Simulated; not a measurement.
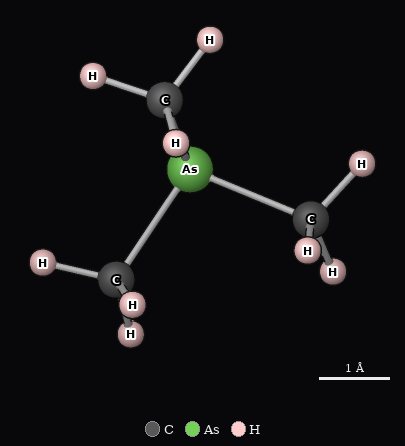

The input geometry (ball-and-stick view, seen at an oblique angle). Bond lengths as drawn: As–C 1.96 Å and C–H 1.09 Å.

## Molecular dynamics of C3H9As (part 1 of 2)

System: C3H9As, SMILES C[As](C)C.
Method: RKS r2SCAN-rvv10/def2-SVP.

The geometry comes from this level: PBE0-D4/def2-TZVP.

### Input file
```yaml
crystal:
  periodic: [false, false, false]
  atoms:
    - {symbol: C, position_ang: [-0.577263, 1.427429, -0.711852]}
    - {symbol: As, position_ang: [0.600070, -0.141278, -0.830237]}
    - {symbol: C, position_ang: [1.410306, 0.033529, 0.951331]}
    - {symbol: C, position_ang: [-0.747503, -1.487730, -0.348442]}
    - {symbol: H, position_ang: [0.024032, 2.335825, -0.770745]}
    - {symbol: H, position_ang: [-1.141091, 1.427930, 0.223234]}
    - {symbol: H, position_ang: [-1.272898, 1.421398, -1.552245]}
    - {symbol: H, position_ang: [0.647336, 0.173119, 1.719886]}
    - {symbol: H, position_ang: [1.987670, -0.864590, 1.175471]}
    - {symbol: H, position_ang: [2.088716, 0.887891, 0.957492]}
    - {symbol: H, position_ang: [-0.255189, -2.445647, -0.174575]}
    - {symbol: H, position_ang: [-1.449744, -1.607895, -1.174654]}
    - {symbol: H, position_ang: [-1.294341, -1.194783, 0.550136]}
basis:
  gaussian: {orbitals: def2-SVP}
hamiltonian: {xc: {name: r2SCAN}, dispersion: rvv10}
md: {timestep: 0.5 fs, n_steps: 50, ensemble: nvt_nose_hoover, temperature: 700, initial_velocities: maxwell_boltzmann, seed: 491}
```

Machine: 4 threads of Arm Neoverse V1, 23 GiB of memory available, shared host.

Command:
```bash
dft run in.yaml --threads 4 --pin off --events-out ev --progress --plain --max-ram 10444MiB
```

### The program's output
```
Functional definition: r2SCAN+rVV10
  name "r2SCAN+rVV10"
  cite "Furness, Kaplan, Ning, Perdew & Sun, J. Phys. Chem. Lett. 11, 8208 (2020) doi:10.1021/acs.jpclett.0c02405"
  cite "Furness, Kaplan, Ning, Perdew & Sun, J. Phys. Chem. Lett. 11, 9248 (2020) doi:10.1021/acs.jpclett.0c03077"
  cite "Vydrov & Van Voorhis, J. Chem. Phys. 133, 244103 (2010) doi:10.1063/1.3521275"
  cite "Sabatini, Gorni & de Gironcoli, Phys. Rev. B 87, 041108(R) (2013) doi:10.1103/PhysRevB.87.041108"
  cite "Ning et al., Phys. Rev. B 106, 075422 (2022) doi:10.1103/PhysRevB.106.075422"
  parent "r2scan"
  parameter k0 = 0.174
  parameter k1 = 0.065
  parameter a1 = 4.9479
  exchange = r2scan_x(k0 = k0, k1 = k1, a1 = a1)
  correlation = r2scan_c + rvv10(11.95, 0.0093)
1359 factors; their error is unknown
mean field evaluation 1: about -64071.1969 eV, gradient 7.5e1 eV
mean field evaluation 2: about -64056.5557 eV, gradient 1.0e2 eV
mean field evaluation 4: about -64084.8242 eV, gradient 3.1e0 eV
mean field evaluation 8: about -64084.8561 eV, gradient 3.9e-2 eV
mean field evaluation 16: about -64084.7906 eV, gradient 2.2e-5 eV
mean field -64084.79057567 eV, -2355.0726154248 hartree, gradient 2.2e-5 eV, S^2 0.000000; 0 other end points of the search recorded, 0 dependent functions left out
the calculation of the forces begins
reference -64084.79058569 eV, -2355.0726157928 hartree; 30, 30 occupied and 89, 89 virtual orbitals, 1359 factors
md step     0: t =     0.00 fs  T =   700.0 K  F+E_penalty+E_count = -64084.79057567 eV  E_kin = 0.995302 eV  conserved = -64083.79527368 eV  (27 SCF iters)
these checks for a lower state are left out or cut short: starts, cluster_reference, orbital_swaps, neighbouring_geometries, increment
1359 factors; their error is unknown
mean field -64084.76677349 eV, -2355.0717407106 hartree, gradient 1.5e-5 eV, S^2 0.000000; 0 other end points of the search recorded, 0 dependent functions left out
the calculation of the forces begins
reference -64084.76678352 eV, -2355.0717410794 hartree; 30, 30 occupied and 89, 89 virtual orbitals, 1359 factors
md step     1: t =     0.50 fs  T =   684.0 K  F+E_penalty+E_count = -64084.76677349 eV  E_kin = 0.972569 eV  conserved = -64083.79420467 eV  (28 SCF iters)
[... from here on the SCF iterations and repeated set-up lines of each step are left out, up to the last step ...]
md step     2: t =     1.00 fs  T =   618.3 K  F+E_penalty+E_count = -64084.67114480 eV  E_kin = 0.879114 eV  conserved = -64083.79203266 eV  (30 SCF iters)
md step     3: t =     1.50 fs  T =   524.6 K  F+E_penalty+E_count = -64084.53558299 eV  E_kin = 0.745974 eV  conserved = -64083.78961665 eV  (30 SCF iters)
md step     4: t =     2.00 fs  T =   428.3 K  F+E_penalty+E_count = -64084.39670354 eV  E_kin = 0.609039 eV  conserved = -64083.78768606 eV  (30 SCF iters)
md step     5: t =     2.50 fs  T =   350.1 K  F+E_penalty+E_count = -64084.28435898 eV  E_kin = 0.497754 eV  conserved = -64083.78664797 eV  (31 SCF iters)
md step     6: t =     3.00 fs  T =   301.5 K  F+E_penalty+E_count = -64084.21505062 eV  E_kin = 0.428626 eV  conserved = -64083.78649718 eV  (31 SCF iters)
md step     7: t =     3.50 fs  T =   284.7 K  F+E_penalty+E_count = -64084.19156811 eV  E_kin = 0.404735 eV  conserved = -64083.78694436 eV  (31 SCF iters)
md step     8: t =     4.00 fs  T =   295.0 K  F+E_penalty+E_count = -64084.20702523 eV  E_kin = 0.419502 eV  conserved = -64083.78768476 eV  (31 SCF iters)
md step     9: t =     4.50 fs  T =   324.3 K  F+E_penalty+E_count = -64084.24943579 eV  E_kin = 0.461080 eV  conserved = -64083.78858405 eV  (30 SCF iters)
md step    10: t =     5.00 fs  T =   362.0 K  F+E_penalty+E_count = -64084.30409338 eV  E_kin = 0.514754 eV  conserved = -64083.78965453 eV  (30 SCF iters)
md step    11: t =     5.50 fs  T =   396.3 K  F+E_penalty+E_count = -64084.35393976 eV  E_kin = 0.563468 eV  conserved = -64083.79089513 eV  (30 SCF iters)
md step    12: t =     6.00 fs  T =   414.0 K  F+E_penalty+E_count = -64084.38020340 eV  E_kin = 0.588650 eV  conserved = -64083.79210595 eV  (30 SCF iters)
md step    13: t =     6.50 fs  T =   403.6 K  F+E_penalty+E_count = -64084.36596172 eV  E_kin = 0.573868 eV  conserved = -64083.79278818 eV  (30 SCF iters)
md step    14: t =     7.00 fs  T =   360.4 K  F+E_penalty+E_count = -64084.30386887 eV  E_kin = 0.512440 eV  conserved = -64083.79226797 eV  (30 SCF iters)
md step    15: t =     7.50 fs  T =   293.0 K  F+E_penalty+E_count = -64084.20578886 eV  E_kin = 0.416591 eV  conserved = -64083.79017116 eV  (31 SCF iters)
md step    16: t =     8.00 fs  T =   225.8 K  F+E_penalty+E_count = -64084.10707624 eV  E_kin = 0.321072 eV  conserved = -64083.78709530 eV  (31 SCF iters)
md step    17: t =     8.50 fs  T =   191.8 K  F+E_penalty+E_count = -64084.05620660 eV  E_kin = 0.272651 eV  conserved = -64083.78475183 eV  (29 SCF iters)
md step    18: t =     9.00 fs  T =   214.8 K  F+E_penalty+E_count = -64084.08891638 eV  E_kin = 0.305352 eV  conserved = -64083.78487245 eV  (31 SCF iters)
md step    19: t =     9.50 fs  T =   293.3 K  F+E_penalty+E_count = -64084.20313058 eV  E_kin = 0.416965 eV  conserved = -64083.78762717 eV  (31 SCF iters)
md step    20: t =    10.00 fs  T =   398.8 K  F+E_penalty+E_count = -64084.35669529 eV  E_kin = 0.566982 eV  conserved = -64083.79139903 eV  (30 SCF iters)
md step    21: t =    10.50 fs  T =   491.4 K  F+E_penalty+E_count = -64084.49097196 eV  E_kin = 0.698760 eV  conserved = -64083.79419761 eV  (30 SCF iters)
md step    22: t =    11.00 fs  T =   540.1 K  F+E_penalty+E_count = -64084.56067598 eV  E_kin = 0.768016 eV  conserved = -64083.79500587 eV  (30 SCF iters)
md step    23: t =    11.50 fs  T =   533.8 K  F+E_penalty+E_count = -64084.55028367 eV  E_kin = 0.759052 eV  conserved = -64083.79396066 eV  (30 SCF iters)
md step    24: t =    12.00 fs  T =   481.4 K  F+E_penalty+E_count = -64084.47319652 eV  E_kin = 0.684472 eV  conserved = -64083.79182519 eV  (30 SCF iters)
md step    25: t =    12.50 fs  T =   404.1 K  F+E_penalty+E_count = -64084.36060400 eV  E_kin = 0.574534 eV  conserved = -64083.78950478 eV  (30 SCF iters)
md step    26: t =    13.00 fs  T =   326.0 K  F+E_penalty+E_count = -64084.24754636 eV  E_kin = 0.463532 eV  conserved = -64083.78773527 eV  (31 SCF iters)
md step    27: t =    13.50 fs  T =   266.1 K  F+E_penalty+E_count = -64084.16132495 eV  E_kin = 0.378414 eV  conserved = -64083.78687529 eV  (31 SCF iters)
md step    28: t =    14.00 fs  T =   234.2 K  F+E_penalty+E_count = -64084.11562129 eV  E_kin = 0.332955 eV  conserved = -64083.78684822 eV  (31 SCF iters)
md step    29: t =    14.50 fs  T =   230.9 K  F+E_penalty+E_count = -64084.11119493 eV  E_kin = 0.328264 eV  conserved = -64083.78732546 eV  (31 SCF iters)
md step    30: t =    15.00 fs  T =   251.2 K  F+E_penalty+E_count = -64084.14053659 eV  E_kin = 0.357145 eV  conserved = -64083.78801877 eV  (31 SCF iters)
md step    31: t =    15.50 fs  T =   287.2 K  F+E_penalty+E_count = -64084.19226212 eV  E_kin = 0.408322 eV  conserved = -64083.78883864 eV  (31 SCF iters)
md step    32: t =    16.00 fs  T =   329.3 K  F+E_penalty+E_count = -64084.25284343 eV  E_kin = 0.468232 eV  conserved = -64083.78983488 eV  (31 SCF iters)
md step    33: t =    16.50 fs  T =   366.4 K  F+E_penalty+E_count = -64084.30640339 eV  E_kin = 0.520992 eV  conserved = -64083.79101494 eV  (31 SCF iters)
md step    34: t =    17.00 fs  T =   386.2 K  F+E_penalty+E_count = -64084.33518600 eV  E_kin = 0.549052 eV  conserved = -64083.79216140 eV  (31 SCF iters)
md step    35: t =    17.50 fs  T =   377.7 K  F+E_penalty+E_count = -64084.32331770 eV  E_kin = 0.537033 eV  conserved = -64083.79275444 eV  (31 SCF iters)
md step    36: t =    18.00 fs  T =   337.2 K  F+E_penalty+E_count = -64084.26474971 eV  E_kin = 0.479505 eV  conserved = -64083.79214050 eV  (30 SCF iters)
md step    37: t =    18.50 fs  T =   274.1 K  F+E_penalty+E_count = -64084.17254421 eV  E_kin = 0.389794 eV  conserved = -64083.79002240 eV  (31 SCF iters)
md step    38: t =    19.00 fs  T =   212.8 K  F+E_penalty+E_count = -64084.08203994 eV  E_kin = 0.302538 eV  conserved = -64083.78708417 eV  (30 SCF iters)
md step    39: t =    19.50 fs  T =   184.4 K  F+E_penalty+E_count = -64084.03938833 eV  E_kin = 0.262230 eV  conserved = -64083.78500354 eV  (31 SCF iters)
md step    40: t =    20.00 fs  T =   210.4 K  F+E_penalty+E_count = -64084.07637789 eV  E_kin = 0.299186 eV  conserved = -64083.78530971 eV  (30 SCF iters)
md step    41: t =    20.50 fs  T =   287.5 K  F+E_penalty+E_count = -64084.18831006 eV  E_kin = 0.408806 eV  conserved = -64083.78797765 eV  (31 SCF iters)
md step    42: t =    21.00 fs  T =   388.2 K  F+E_penalty+E_count = -64084.33446918 eV  E_kin = 0.552035 eV  conserved = -64083.79140551 eV  (30 SCF iters)
md step    43: t =    21.50 fs  T =   476.4 K  F+E_penalty+E_count = -64084.46148984 eV  E_kin = 0.677317 eV  conserved = -64083.79379557 eV  (30 SCF iters)
md step    44: t =    22.00 fs  T =   525.0 K  F+E_penalty+E_count = -64084.53038164 eV  E_kin = 0.746447 eV  conserved = -64083.79432363 eV  (30 SCF iters)
md step    45: t =    22.50 fs  T =   526.0 K  F+E_penalty+E_count = -64084.52996158 eV  E_kin = 0.747933 eV  conserved = -64083.79323143 eV  (30 SCF iters)
md step    46: t =    23.00 fs  T =   488.8 K  F+E_penalty+E_count = -64084.47427175 eV  E_kin = 0.694955 eV  conserved = -64083.79131676 eV  (30 SCF iters)
md step    47: t =    23.50 fs  T =   432.0 K  F+E_penalty+E_count = -64084.39090592 eV  E_kin = 0.614197 eV  conserved = -64083.78944166 eV  (30 SCF iters)
md step    48: t =    24.00 fs  T =   374.9 K  F+E_penalty+E_count = -64084.30785073 eV  E_kin = 0.533051 eV  conserved = -64083.78818681 eV  (31 SCF iters)
md step    49: t =    24.50 fs  T =   331.0 K  F+E_penalty+E_count = -64084.24436493 eV  E_kin = 0.470657 eV  conserved = -64083.78767925 eV  (31 SCF iters)
these checks for a lower state are left out or cut short: starts, cluster_reference, orbital_swaps, neighbouring_geometries, increment
1359 factors; their error is unknown
mean field -64084.20858524 eV, -2355.0512276710 hartree, gradient 2.3e-5 eV, S^2 0.000000; 0 other end points of the search recorded, 0 dependent functions left out
the calculation of the forces begins
reference -64084.20859549 eV, -2355.0512280475 hartree; 30, 30 occupied and 89, 89 virtual orbitals, 1359 factors
1359 factors; their error is unknown
mean field evaluation 416: about -64084.2762 eV, gradient 1.2e-1 eV
mean field -64084.20858524 eV, -2355.0512276710 hartree, gradient 2.3e-5 eV, S^2 0.000000; 1 other end points of the search recorded, 0 dependent functions left out
the calculation of the forces begins
reference -64084.20859549 eV, -2355.0512280475 hartree; 30, 30 occupied and 89, 89 virtual orbitals, 1359 factors
md step    50: t =    25.00 fs  T =   306.2 K  F+E_penalty+E_count = -64084.20858524 eV  E_kin = 0.435413 eV  conserved = -64083.78768397 eV  (29 SCF iters)
```

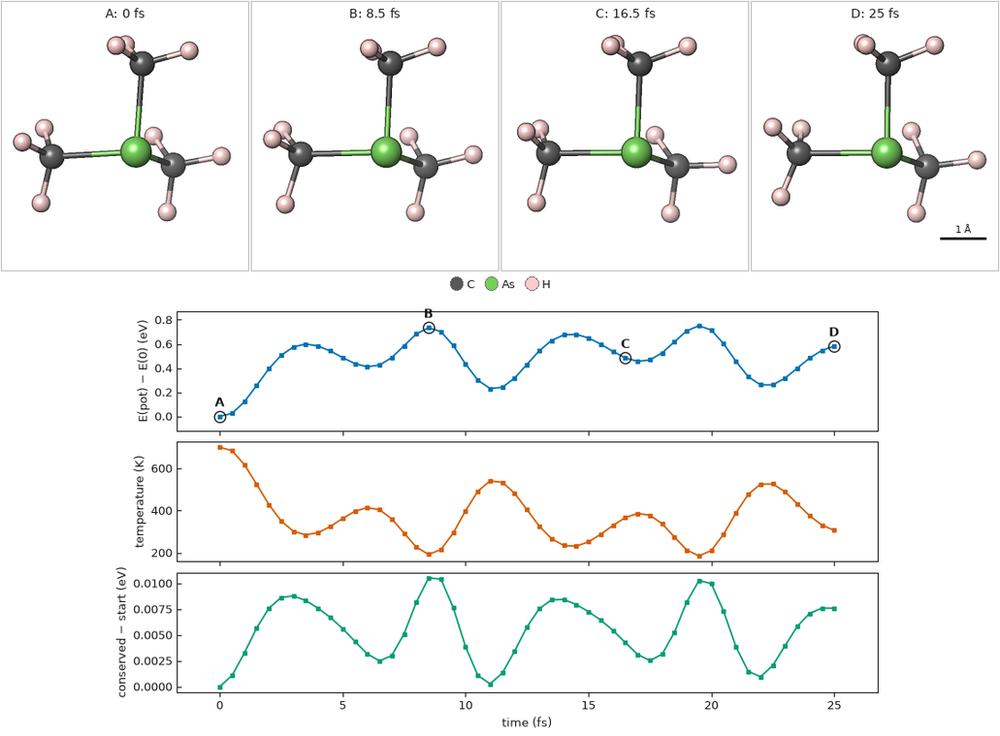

Frames of the molecular dynamics (ball-and-stick, seen at a tilt) above the curves, on which the letters mark them. The trajectory kept here has 51 frames over 25 fs. The temperature starts at 700 K, ranges from 184 to 700 K and averages 339 K over the second half. The potential energy ends 0.582 eV above its first value. The conserved quantity stays within 0.011 eV. After an unweighted best fit of the last frame on the first, the root-mean-square displacement is 0.19 Å.

```
Total energy: -64084.20859549 eV, -2355.0512280475 hartree
Atom 0 at    -0.525457     1.452111    -0.634339 Å, force    -0.190338     1.839142     1.122107 eV/Å
Atom 1 at     0.603678    -0.156538    -0.847196 Å, force    -0.224745    -0.127190     0.542694 eV/Å
Atom 2 at     1.423823     0.128628     0.987855 Å, force    -1.182341     0.855098    -1.480842 eV/Å
Atom 3 at    -0.806938    -1.554775    -0.383682 Å, force    -1.218046     0.776612     1.586501 eV/Å
Atom 4 at     0.113404     2.420391    -0.860522 Å, force    -0.988351    -1.745122     0.675699 eV/Å
Atom 5 at    -1.008498     1.524664     0.459342 Å, force     1.015315    -0.064841    -2.193882 eV/Å
Atom 6 at    -1.342750     1.504553    -1.384758 Å, force     0.129071    -0.256722     0.236263 eV/Å
Atom 7 at     0.550186     0.102364     1.619290 Å, force    -0.350543    -0.049316     0.835875 eV/Å
Atom 8 at     2.142719    -0.599732     1.250229 Å, force     1.010382    -1.172706     0.382058 eV/Å
Atom 9 at     1.870134     1.133189     1.024138 Å, force     0.003156    -0.020099    -0.113959 eV/Å
Atom 10 at    -0.299088    -2.513075    -0.091192 Å, force    -0.388243     0.573920    -0.275946 eV/Å
Atom 11 at    -1.494253    -1.716826    -1.259197 Å, force     0.680565     0.024137     0.434909 eV/Å
Atom 12 at    -1.535692    -1.216415     0.518244 Å, force     1.704117    -0.632913    -1.751476 eV/Å
Dipole moment:    -0.107433     0.034382     0.151392 e Å
```

### Trajectory as extended XYZ (Å, eV, eV/Å), 16 of the 51 frames kept, from step=0 to step=50
```
13
Properties=species:S:1:pos:R:3:forces:R:3 step=0 time_fs=0.0 energy=-64084.79058 temperature=700.0
C    -0.5773    1.4274   -0.7119    0.1475  -0.2308   0.0254
As    0.6001   -0.1413   -0.8302    0.1461  -0.0335  -0.2033
C     1.4103    0.0335    0.9513   -0.1537  -0.0193  -0.2271
C    -0.7475   -1.4877   -0.3484    0.1733   0.2111  -0.0300
H     0.0240    2.3358   -0.7707    0.1766   0.2845  -0.0207
H    -1.1411    1.4279    0.2232   -0.1855   0.0166   0.2886
H    -1.2729    1.4214   -1.5522   -0.2156   0.0080  -0.2571
H     0.6473    0.1731    1.7199   -0.2260   0.0449   0.2550
H     1.9877   -0.8646    1.1755    0.1826  -0.2711   0.0761
H     2.0887    0.8879    0.9575    0.2132   0.2589   0.0101
H    -0.2552   -2.4456   -0.1746    0.1425  -0.2993   0.0521
H    -1.4497   -1.6079   -1.1747   -0.2188  -0.0459  -0.2503
H    -1.2943   -1.1948    0.5501   -0.1822   0.0759   0.2812
13
Properties=species:S:1:pos:R:3:forces:R:3 step=3 time_fs=1.5 energy=-64084.53558 temperature=524.6
C    -0.5741    1.4276   -0.7084    0.2168   0.8891   1.3483
As    0.6014   -0.1411   -0.8330   -0.0286  -0.1295   0.0810
C     1.4043    0.0369    0.9589   -0.3957   1.5800  -0.8247
C    -0.7546   -1.5043   -0.3537   -0.8390   0.9042   1.4321
H     0.0630    2.3745   -0.8212   -0.7695  -1.0492   0.4751
H    -1.1539    1.3847    0.2994    0.8352   0.3778  -1.5350
H    -1.2661    1.4491   -1.5498   -0.3894  -0.1322  -0.2148
H     0.6994    0.1814    1.7643   -0.7093   0.0509   0.4249
H     1.9964   -0.7990    1.1700    1.1240  -1.8465   0.3816
H     2.0907    0.8943    0.9675    0.0172   0.1804  -0.1243
H    -0.2262   -2.4540   -0.1565   -0.3089   0.0348  -0.0739
H    -1.4894   -1.5909   -1.1716    0.1947  -0.2460  -0.0361
H    -1.3602   -1.1682    0.5888    1.0526  -0.6137  -1.3342
```
